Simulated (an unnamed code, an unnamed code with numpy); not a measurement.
# ThSO: gap against V/V0, fitted and tested on a withheld row

System: ThSO, 2 Th, 2 S and 2 O in the cell, space group P4/nmm. Cell as run: a = 3.963, b = 3.963, c = 6.746 Å, angles 90.0, 90.0, 90.0°, 6 atoms. From the study “ThSO: band edges against volume”.

Method: DFT PBEsol, scalar-relativistic, plane waves, PAW (unnamed code). Settings shared by all rows: cutoff 420 eV, 8×8×4 k-mesh, Gaussian occupations. A parabola through the 4 points from -6.0 to 4.8 GPa with the conduction minimum at Γ gives a gap of 0.91 eV and a slope of -26 meV/GPa at zero pressure. Semilocal functionals usually give gaps that are too small, and light masses that are too light along with them. Spin–orbit coupling is left out, which can shift and split bands of the heavier elements.

Results; the value marked ? is withheld:

```csv
V/V0,gap (eV)
0.95,0.7776
0.975,0.8910
1,?
1.025,1.0600
1.05,1.1336
```

Fit the rows given and predict the gap at V/V0 = 1.

**Law.** While the same band edges bound the gap, it moves smoothly with the deformation; a parabola in u = ln(V/1) holds the slope and its change. In symbols, E_g = c0 + c1 u + c2 u², with gap in eV.

**Fit.** Least squares on 4 rows gives c0 = 0.982253, c1 = 3.50252 and c2 = -8.91962.

```csv
V/V0,u,computed,fit,computed − fit
0.95,-0.051293,0.7776,0.77913,-0.00153
0.975,-0.025318,0.8910,0.88786,0.00314
1.025,0.024693,1.0600,1.06330,-0.00330
1.05,0.04879,1.1336,1.13191,0.00169
```

The slope at u = 0 is 3.5 eV per unit of ln V, the volume deformation potential of the gap.

**Prediction.** At V/V0 = 1, u = 0, so the law predicts 0.98225 eV. The computed value is 0.9826 eV, 0.00035 above the prediction (under 0.1 % of it). The row lies between fitted rows, so this is an interpolation.

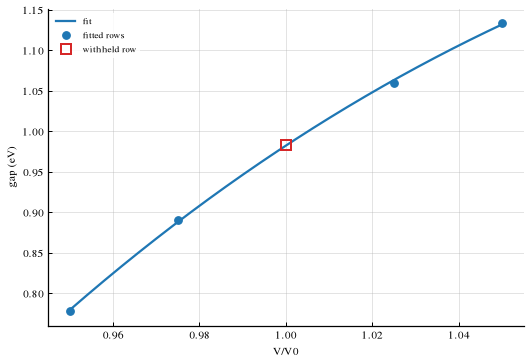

The rows, the fitted law and the withheld row.

Wall times in the study that this comes from, which may hold more runs than are used here (unnamed code, PBEsol, ThSO, 6 atoms, cutoff 420 eV), all on 4 threads of Arm Neoverse V1, shared host:

| run | k-mesh | dense mesh | runs | wall time |
| --- | --- | --- | --- | --- |
| SCF | 4×4×4 | – | 1 | 1.4 s |
| relaxation of atoms | 8×8×4 | – | 1 | 15 s |
| SCF, dense-mesh levels and bands, from a saved state | 8×8×4 | 10×10×6 | 5 | 6.3 to 7.1 s each |
| SCF and states at listed k-points, from a saved state | 8×8×4 | – | 5 | 5.9 to 6.6 s each |
| cell relaxation | 8×8×4 | – | 4 | 18 to 25 s each |

Each time is that of one step. Some steps read the files of earlier runs, which need not all be listed here.

[Launcher and loader lines and one remark on files are left out of these logs.]

[Logs are printed without paths, hosts, clocks, repeated set-up lines and the standing remarks that a program may print on its own settings, such as how far it seeks lower states.]

[Hosts, paths, dates, database ids (printed as entryN), source tags and the programs' standing remarks are cut or masked in the printed files.]
